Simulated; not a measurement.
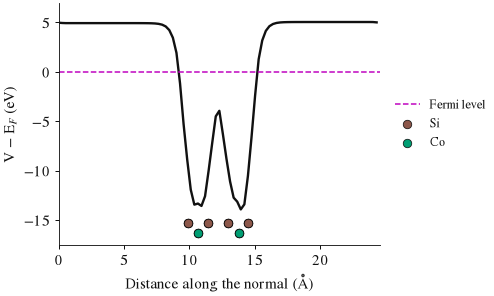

Plane-averaged electrostatic potential energy of an electron across the slab; circles at the bottom mark the heights of the atoms.

Input of the run:

```
crystal:
  lattice:
    - [7.5013146777, 0.0, 0.0]
    - [-3.7506573389, 6.4963290727, 0.0]
    - [0.0, 0.0, 24.5797983401]
  atoms:
    - { symbol: Si, position: [0.5, 0.5, 0.3254705302] }
    - { symbol: Si, position: [0.5, 0.0, 0.3254705302] }
    - { symbol: Si, position: [0.0, 0.5, 0.3254705302] }
    - { symbol: Si, position: [0.0, 0.0, 0.3254705302] }
    - { symbol: Co, position: [0.3333333333, 0.1666666667, 0.3566180488] }
    - { symbol: Co, position: [0.3333333333, 0.6666666667, 0.3566180488] }
    - { symbol: Co, position: [0.8333333333, 0.1666666667, 0.3566180488] }
    - { symbol: Co, position: [0.8333333333, 0.6666666667, 0.3566180488] }
    - { symbol: Si, position: [0.6666666667, 0.3333333333, 0.3877655673] }
    - { symbol: Si, position: [0.6666666667, 0.8333333333, 0.3877655673] }
    - { symbol: Si, position: [0.1666666667, 0.3333333333, 0.3877655673] }
    - { symbol: Si, position: [0.1666666667, 0.8333333333, 0.3877655673] }
    - { symbol: Si, position: [0.8330331656, 0.6664727067, 0.4487326843] }
    - { symbol: Si, position: [0.8333766465, 0.1667430601, 0.4487518712] }
    - { symbol: Si, position: [0.3334572644, 0.6664843756, 0.4487340306] }
    - { symbol: Si, position: [0.3334826492, 0.1669797374, 0.4487450062] }
    - { symbol: Co, position: [0.6665919552, 0.3334044821, 0.4827208505] }
    - { symbol: Co, position: [0.6666176118, 0.8331977722, 0.4826676115] }
    - { symbol: Co, position: [0.1668084996, 0.3334347164, 0.482711673] }
    - { symbol: Co, position: [0.1666541013, 0.8333043088, 0.4820932099] }
    - { symbol: Si, position: [0.0002093787, 0.5004327938, 0.5110654578] }
    - { symbol: Si, position: [0.0001760841, -0.0001702674, 0.510982479] }
    - { symbol: Si, position: [0.4999926512, 0.4999959023, 0.5115297353] }
    - { symbol: Si, position: [0.4996826141, -0.00021402, 0.5109631434] }
basis:
  ecutwfc: 420
kpoints:
  mp_grid: { grid: [3, 3, 1] }
hamiltonian:
  xc: pbe
  dispersion: d3bj
scf:
  occupations: { method: gaussian, width: 0.1 }
output:
  forces: true
  eigenvalues: true
  write_density: true
  volumetric_format: npy
efield:
  axis: 3
  dipole_correction: true
  ramp_width: 0.04
```

Command:
```bash
dft run input.yaml --threads 8 --pin off --max-ram 20480MiB --backend cpu --events-out ev --progress --plain --runs-dir out
```

**Read off the work function of each face.**

The work function is 5.05 eV at the right face and 4.94 eV at the left.

**Do the two faces differ, and what does that say about the slab's dipole?**

The vacuum levels differ by 0.11 eV, so the slab carries a dipole along its normal.

**How thick are slab and vacuum?**

The outermost atoms are 4.6 Å apart, which leaves 20.0 Å of vacuum in a cell 24.6 Å high.

The run has no spin polarisation, so a magnetic state may lie lower. The atoms aren't at rest in this cell (largest force 0.7 eV/Å), so the relaxed material can differ.

Timing: the PBE+D3(BJ) single point behind this (24 atoms in its input) took 13 s of wall time on 8 threads of Arm Neoverse V2, with a peak memory of 3.3 GiB. The host was shared, so the time is rough. The program was a development build.
